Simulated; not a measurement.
# Paramagnetic NMR shifts of Li₂VCl₄ against temperature

Li₂VCl₄ in the orthorhombic space group Imma. Each V ion has spin 3/2; the little of its spin density that sits at the other nuclei shifts their NMR lines. That density was computed with PBEsol (U = 3.25 eV on V), relaxed atoms and all moments parallel, and scaled down to the polarisation that a field gives above the ordering temperature, as S(S + 1)/(T − θ), with θ set to zero, which leaves the size of the shifts rough.

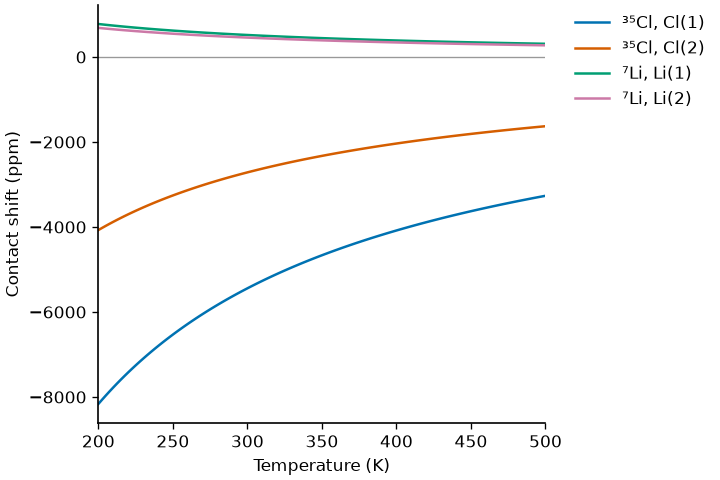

Of the nuclei drawn, Cl(1) shifts most, from −7420 ppm at 220 K to −3400 ppm at 480 K. Nearest V atoms: two at 2.51 Å from Cl(1); one at 2.48 Å from Cl(2). That doubling the temperature halves each shift follows from θ = 0 (Curie's law). Where the shift is negative, as on Cl(1) and Cl(2), the spin density at the nucleus points against the moments. Ordinary chemical shifts hardly change with temperature, so such a plot tells the two apart. Orbital shifts and those from an anisotropic g aren't included. The run says nothing on whether this crystal structure is the stable one.

Run time: 24 s on 4 threads of Arm Neoverse V1, shared host (SCF and fields at the nuclei, PBEsol+U, spin-polarised, Li2VCl4, 14 atoms, k-mesh 4×4×4, cutoff 420 eV).
